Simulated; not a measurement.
# ZnS (F-43m): V_Zn, q = 0, part 2 of 2

Wanted: the geometry of V_Zn at charge 0 in ZnS (F-43m), and the states that it brings. We take a cell of 54 host atoms with 1 Zn taken out.

Plane-wave PAW DFT, r2SCAN; relaxation and single points of a defect supercell.

So far: Starting point; Geometry, r2SCAN.

### 3. Levels and charges at this geometry

Level of this step: plane-wave PAW DFT, r2SCAN; single point of a neutral defect supercell on the structure relaxed with r2SCAN; PAW set soft_1.

The relaxed structure is kept and the sampling changed to a 2×2×2 shifted mesh. This run also reports how far each state near the gap is spread, and the spin density at the nuclei.

The sampling is now a 2×2×2 shifted mesh.

Input file q0_M2.point/input.yaml:

```yaml
crystal:
  checkpoint: "../q0_M2.relax.run"
  host: checkpoint
basis:
  ecutwfc: 500
  xc_grid: 2
hamiltonian:
  xc: r2scan
  pseudopotentials: { kind: paw, paw: { folder: soft_1 } }
kpoints:
  mp_grid: { grid: [2, 2, 2], shift: [0.5, 0.5, 0.5] }
magnetization:
  spin_polarized: true
  initial_magnetization: 2
  spin_locking: { lock_magnetization: hard }
scf:
  occupations: { method: fermi_dirac, width: 0.01 }
  max_iter: 100
output:
  forces: true
  eigenvalues: true
  charged_corrections:
    epsilon: 6.09
    static_epsilon: 9.21
    defect_position: [0.666667, 0.333333, 0.666667]
  eigenstates: { localisation: true }
  populations: true
  efg: {}
  band_densities: [{ bands: [v1, v1] }, { bands: [c1, c1] }]
  write_density: true
  write_potential: true
  volumetric_format: npy
checkpoint:
  read: "../q0_M2.relax.run"
  write: "../q0_M2.point.run"
  compress: false
  write_wavefunctions: false
  write_every: 100000
```

The run is started by

```console
$ dft run input.yaml --threads 4 --pin off --max-ram 15073MiB --backend cpu --events-out ev --progress --plain --runs-dir out
```

Numbers of over 12 decimals in the logs are rounded to 6 here.

What it wrote:

```text
[...]
crystal.checkpoint: the structure is that of <dir>, a `relax` run, at its step 6: its result, under r2scan at a charge of 0 e; 53 atoms read, 0 with a starting moment; crystal.structure_sha256 for this input is
[...]
Crystal: 53 atoms, lattice volume = 1057.178 Å³
Basis set: ecut = 500 eV, 26813 PW (Γ), exchange–correlation on 180×180×180 points (8 copies of the dense FFT grid, shifted against one another)
Bands: 291, of which v1, the nominal top of the filled ones, is band 237 counted from 1 (236 counted from 0)
Symmetry: 1 space group operations
[...]
k-points: 4 of 8 (time reversal used)
[...]
Stability of the state it starts from, as read at its close in the collinear treatment: not read, because the mixer in use, unlike msr1, does not test its closes by its own steps (another_mixer); its run was given moments
Starting moments: Σ|m| = 2 μB on 53 of 53 sites; this step starts from the density that it was given
[...]
SCF iter  15: F=-110972.903525 eV  HF=-110972.903525 eV  |F-HF|=7.09e-9  |Δ(HF+E_count)|=   9.33e-9  Δρ=7.09e-7 (↑6.97e-7 ↓7.09e-7)  dr2=2.24e-8  dr2_τ=1.50e-10  dr2_m=4.61e-10  M=2.000 μB ∫|m|=2.213 μB  ethr=1.20e-11  ⟨swp⟩=8.2  Hψ=15173  notcnv=0
SCF 1 converged in 15 iterations: F = -110972.903525 eV  dr2 = 2.24e-8
[...]
this state was not tested for a lower state beside it, because the mixer in use, unlike msr1, does not test its closes by its own steps (another_mixer; see scf.mixing.algorithm and scf.lower_state_search)
SCF converged after 15 iterations
Magnetization: 2.0000 μB (238.0000 up, 236.0000 down)
Absolute magnetization: 2.2231 μB (∫|ρ↑−ρ↓|, with the PAW one-centre terms)
[...]
Per-site moments (μB) at R_I (Å): [(0.00103359, 0.961152), (0.067108, 0.963033), (0.00111037, 0.962531), [... 50 left out ...]
Free energy (F): -110972.903525 eV
[...]
Internal energy: -110972.903479 eV  (E = F + TS)
E sigma→0 (E₀):  -110972.903502 eV
Entropy (-TS):   -0.000047 eV (-0.001 meV/atom)
Fermi energy:    5.260694 (↑ 6.900037, ↓ 5.183710) eV
[...]
--- Forces (eV/Å), atoms counted from 1 ---
  atom   1  Zn     0.00707691     0.00847147     0.01076917
  atom   2  S     -0.01091456    -0.00528245    -0.01260464
  [... 2 atoms left out ...]
  atom   5  Zn     0.04434310     0.04914391     0.03485486
  [... 16 atoms left out ...]
  atom  22  S     -0.08634087    -0.08617710    -0.08295162
  [... 1 atom left out ...]
  atom  24  S     -0.06356491    -0.05940532    -0.02544233
  atom  25  Zn     0.04939157     0.03345464     0.04523897
  [... 2 atoms left out ...]
  atom  28  S     -0.06253786    -0.02494652    -0.06221498
  atom  29  Zn     0.26174261    -0.04285012    -0.04461571
  [... 7 atoms left out ...]
  atom  37  Zn     0.03451813     0.04773439     0.04523216
  [... 2 atoms left out ...]
  atom  40  S     -0.02376824    -0.06157924    -0.06242760
  atom  41  Zn    -0.04494356     0.25877412    -0.04491452
  [... 3 atoms left out ...]
  atom  45  Zn    -0.04213196    -0.04172251     0.26193107
  [... 8 atoms left out ...]
  max |Σ_I F_I| component: 3.31e-4 eV/Å
--- PAW observables at the nuclei: V_zz in 10²¹ V/m², potentials from the cell's mean, atoms counted from 1 ---
  [... 8 lines on atoms farther from the defect left out ...]
  atom   5  Zn V_zz =    +1.661256   η = 0.8803   by run symmetry: allowed
            electrostatic potential = -3942.076991 V   contact ρ = 169878.918175 e/Å³   contact ρ_s (e/Å³): all electrons -0.383875, valence -0.373852
  [... 32 lines on atoms farther from the defect left out ...]
  atom  22  S  V_zz =    +0.791864   η = 0.0181   by run symmetry: allowed
[...]
atom  24  S  V_zz =    +1.682564   η = 0.1678   by run symmetry: allowed
[...]
atom  25  Zn V_zz =    +1.653043   η = 0.8898   by run symmetry: allowed
[...]
atom  28  S  V_zz =    +1.672776   η = 0.1686   by run symmetry: allowed
[...]
atom  29  Zn V_zz =    -2.399462   η = 0.0232   by run symmetry: allowed
[...]
atom  37  Zn V_zz =    +1.650731   η = 0.8863   by run symmetry: allowed
[...]
atom  40  S  V_zz =    +1.671055   η = 0.1661   by run symmetry: allowed
[...]
atom  41  Zn V_zz =    -2.396854   η = 0.0360   by run symmetry: allowed
[...]
atom  45  Zn V_zz =    -2.395634   η = 0.0136   by run symmetry: allowed
[...]
--- Band table (eV; the first three rows and the last of 8) ---
[...]
[... further k-points left out ...]
--- Löwdin populations: 53 sites ---
  site symbol       q [e]    m [muB]
     0     Zn     10.6757     0.0002
     1      S      7.0839     0.1007
  [... 2 atoms left out ...]
     4     Zn     10.6714     0.0006
  [... 16 atoms left out ...]
    21      S      6.9570     0.2483
  [... 1 atom left out ...]
    23      S      6.9452     0.3394
    24     Zn     10.6714     0.0006
  [... 2 atoms left out ...]
    27      S      6.9453     0.3391
    28     Zn     10.6780     0.0011
  [... 7 atoms left out ...]
    36     Zn     10.6715     0.0006
  [... 2 atoms left out ...]
    39      S      6.9453     0.3391
    40     Zn     10.6780     0.0011
  [... 3 atoms left out ...]
    44     Zn     10.6780     0.0011
  [... 8 atoms left out ...]
  spilling = 0.010489 (of n_electrons = 474.000000)
--- Band densities, each state counted as filled ---
  window                                       electrons  max residual (eV)  cut levels
  bands: [v1, v1]                    1.000000 + 1.000000             1.4e-4           2
  bands: [c1, c1]                    1.000000 + 1.000000             1.5e-4           2
```

It took 8.6 min on 4 threads of Arm Neoverse V2, shared host; peak memory 7.9 GiB.

In the SCF lines HF is the Harris–Foulkes energy and dr2 the Hartree energy of the density residual, in eV; the loop may stop once dr2 is under the threshold and the program's other checks hold. Hψ counts applications of the Hamiltonian.

Under r2SCAN at a 2×2×2 shifted mesh the largest force component on this structure is 0.26 eV/Å, so it isn't at rest in these settings.

From eigenstates.tsv, first k-point; energies on the run's zero. The participation number counts the atoms that a state is spread over, of 53; bands count from 0.

```
spin  band  energy (eV)  occupation  participation  largest share on  share
down   230        4.722        1.00           34.2               S47   0.06
down   231        4.818        1.00           32.9               S12   0.06
down   232        4.818        1.00           32.9               S44   0.07
down   233        5.061        1.00            7.2               S22   0.33
down   234        5.108        1.00           26.6               S40   0.09
down   235        5.108        1.00           26.5               S24   0.11
down   236        5.500        0.00            9.6               S28   0.25
down   237        5.500        0.00            9.6               S24   0.26
down   238        8.563        0.00           51.0               Zn1   0.03
down   239        9.270        0.00           46.1               Zn3   0.03
down   240        9.458        0.00           39.1              Zn21   0.07
  up   232        4.709        1.00           26.7               S24   0.11
  up   233        4.790        1.00           33.1               S22   0.10
  up   234        4.878        1.00           29.9               S24   0.10
  up   235        4.878        1.00           29.9               S28   0.10
  up   236        5.261        1.00           39.7               S40   0.05
  up   237        5.261        1.00           39.7               S28   0.05
  up   238        8.533        0.00           51.2              Zn23   0.03
  up   239        9.254        0.00           45.9               Zn3   0.03
  up   240        9.435        0.00           39.1              Zn21   0.07
  up   241        9.594        0.00           48.9              Zn27   0.03
  up   242        9.594        0.00           48.9              Zn23   0.03
```

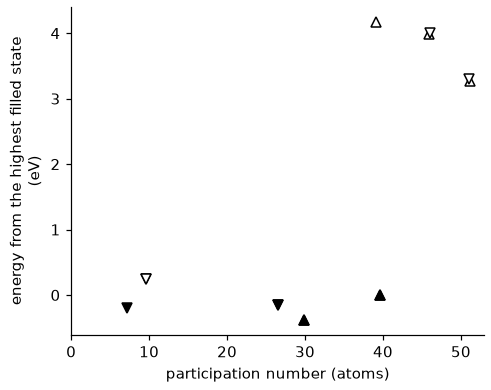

States next to the filling edge at the first k-point: energy against spread. Filled marks are occupied, open marks empty; triangles up and down are the spins.

Under r2SCAN at the first k-point of a 2×2×2 shifted mesh, the highest filled state is spin up, spread over 40 of 53 atoms, and the lowest empty one, 0.24 eV above it, is spin down, spread over 10 of 53 atoms.

Löwdin populations of the atoms near the centre, and their excess over far atoms of the same element, which can also hold differences between inequivalent host sites (the log counts sites from 0):

```
atom  distance from the centre (Å)  electrons  excess
 S22                          2.18      6.957  -0.152
 S24                          2.38      6.945  -0.163
 S40                          2.38      6.945  -0.163
 S28                          2.38      6.945  -0.163
Zn41                          3.72     10.678   0.003
Zn29                          3.73     10.678   0.003
Zn45                          3.73     10.678   0.003
Zn37                          3.78     10.671  -0.003
```

The largest moments in the atoms' spheres: S24 0.21, S40 0.21, S28 0.21, S22 0.15, S2 0.07, S16 0.07 μB.

Isotropic hyperfine couplings from the contact spin densities (Fermi contact term with core polarisation, no dipolar part), the largest:

```
atom  isotope  distance from the centre (Å)  contact spin density (e/Å³)  A (MHz)
 S24      33S                          2.38                        0.669     17.0
 S28      33S                          2.38                        0.668     17.0
 S40      33S                          2.38                        0.668     17.0
 S22      33S                          2.18                        0.637     16.2
Zn37     67Zn                          3.78                       -0.384     -8.0
Zn25     67Zn                          3.78                       -0.384     -8.0
 Zn9     67Zn                          3.78                       -0.384     -8.0
Zn35     67Zn                          3.78                       -0.384     -8.0
 Zn5     67Zn                          3.78                       -0.384     -8.0
Zn50     67Zn                          3.78                       -0.384     -8.0
```

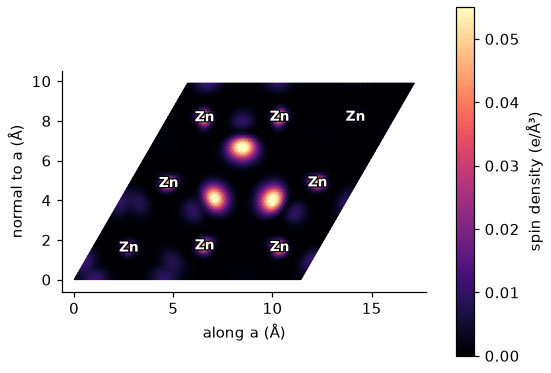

Spin density in the ac plane at fractional y = 0.333, through the centre, with atoms of Zn within 0.45 Å of it.

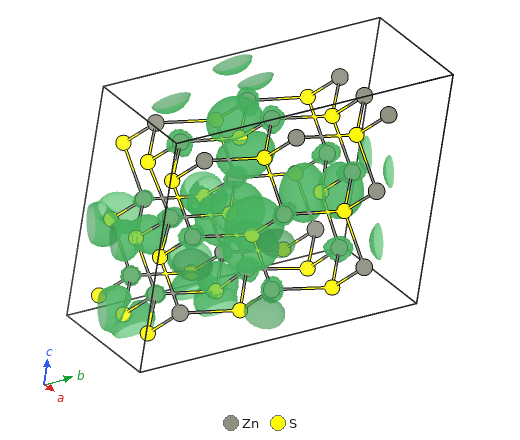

Surface of spin density = 0.0076 e/Å³, which holds about 70 % of the integral of its size.

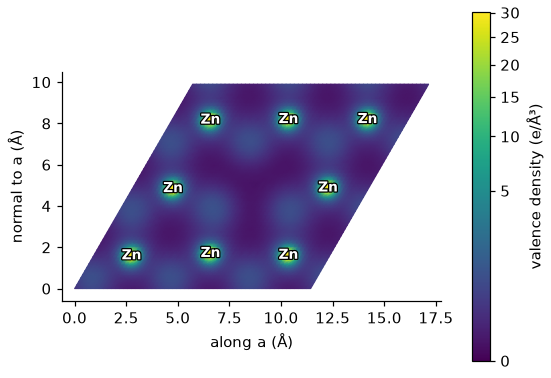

Valence density in the ac plane at fractional y = 0.333, through the centre, with atoms of Zn within 0.45 Å of it. It is the smooth field of the valence electrons, not physical close to the nuclei. The colour scale is stretched toward low values.

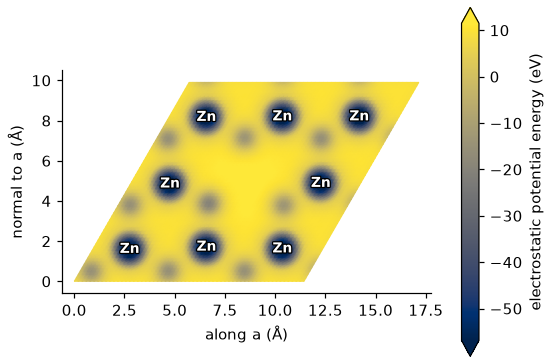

Electrostatic potential energy in the ac plane at fractional y = 0.333, through the centre, with atoms of Zn within 0.45 Å of it. With pseudopotentials it is smooth inside the atoms' cores, unlike the true potential.

From the caveats of place-levels on the r2SCAN run of this state at a 2×2×2 shifted mesh, each cut to its opening words:

- charge 0 (2 μB): its alignment with the host at atomic sites is doubtful: the mean over the far sites moves by -0.1554 eV from their farther parts to their nearer, more than [...]
- charge 0 (2 μB): flagged: stability check not made

### 4. Results

```yaml
charge: 0
total_moment: 2.00 μB, locked in the input
energy_gained_in_the_first_finished_relaxation_of_this_state_as_set_up: 0.68 eV, from the randomly displaced start
largest_displacement_from_the_ideal_sites: 0.16 Å
atoms_nearest_to_the_centre: S 2.18, S 2.38, S 2.38, S 2.38, Zn 3.72, Zn 3.73, Zn 3.73, Zn 3.78, Zn 3.78, Zn 3.78, Zn 3.78, Zn 3.78, Zn 3.78 Å
highest_filled_state_at_the_first_k_point: spin up, spread over 40 of 53 atoms
lowest_empty_state_at_the_first_k_point: 0.24 eV above it, spin down, spread over 10 of 53 atoms
largest_moment_in_an_atom_s_sphere: 0.21 μB on S24; 2 others come within a tenth of that
```

What this shows: At charge 0 the cell relaxes by 0.68 eV from its start (a figure that depends in part on that start) in its first finished relaxation; after the last one (r2SCAN) atoms stand up to 0.16 Å from the ideal sites; at the first k-point the highest filled state is spread over 40 of 53 atoms and the lowest empty one lies 0.24 eV above it. place-levels (r2SCAN) holds charge 0 at 2 μB (lowest) and 0 μB (0.04 eV over the lowest), and puts (+1/0) at 0.00 eV (with band filling) and (0/−1) at 0.23 eV above the valence top, with a gap of 2.70 eV. The energy fell by 0.682 eV from the randomly displaced start; against the sites as typed, S22 ends farthest off, by 0.16 Å, once the mean shift is taken out. Under r2SCAN the spin or a carrier reads as spread out; as far as it is, those hyperfine couplings shrink as the cell grows and aren't those of a centre alone. What this leaves open: r2SCAN makes the gap too small and tends to spread out bound carriers; force components of up to 0.26 eV/Å remain in a run at the final settings.

[Logs are printed without paths, hosts, clocks, repeated set-up lines and the standing remarks that a program may print on its own settings, such as how far it seeks lower states.]

[Hosts, paths, dates, database ids (printed as entryN), source tags and the programs' standing remarks are cut or masked in the printed files.]

[A defect's name tells the site on which it was built; relaxed atoms can leave that site.]

[For some hosts the program warned that the k-mesh of the response run may be too coarse for force constants and the static dielectric constant; such warnings are not shown here.]
